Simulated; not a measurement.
# TiPt: density of states by element and shell

TiPt in the cubic space group Pm3̄m; a = 3.192 Å. Computed with r²SCAN (a plane-wave cutoff of 500 eV and 12 × 12 × 12 k-points); the density of states was taken on 18 × 18 × 18 k-points. Zero is the Fermi level.

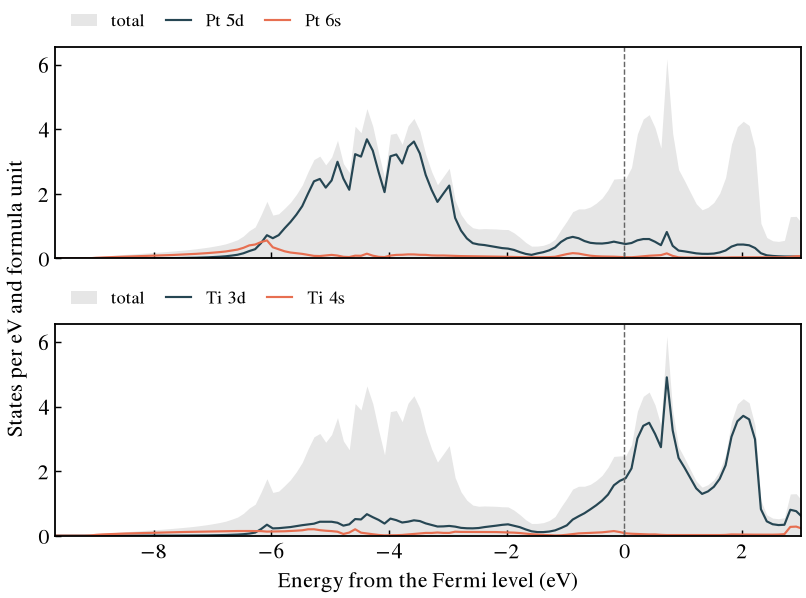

At the Fermi level lie 2.5 states per eV and formula unit, mainly Ti 3d (72 %) with Pt 5d (18 %). In the bands from −9.1 to −0.1 eV the Pt 5d states hold 8.9 electrons per atom, on average at −4.0 eV. The tallest filled peak in the plot stands near −4.4 eV and is mostly Pt 5d (81 %) with Ti 3d (14 %).

Spin–orbit coupling is left out; with Pt it would split and shift some states.

Measured cost: 9.5 s on 2 threads of Arm Neoverse V2, shared host (SCF, fields at the nuclei and DOS, r2SCAN, TiPt, 2 atoms, k-mesh 12×12×12, cutoff 500 eV, dense mesh 18×18×18).
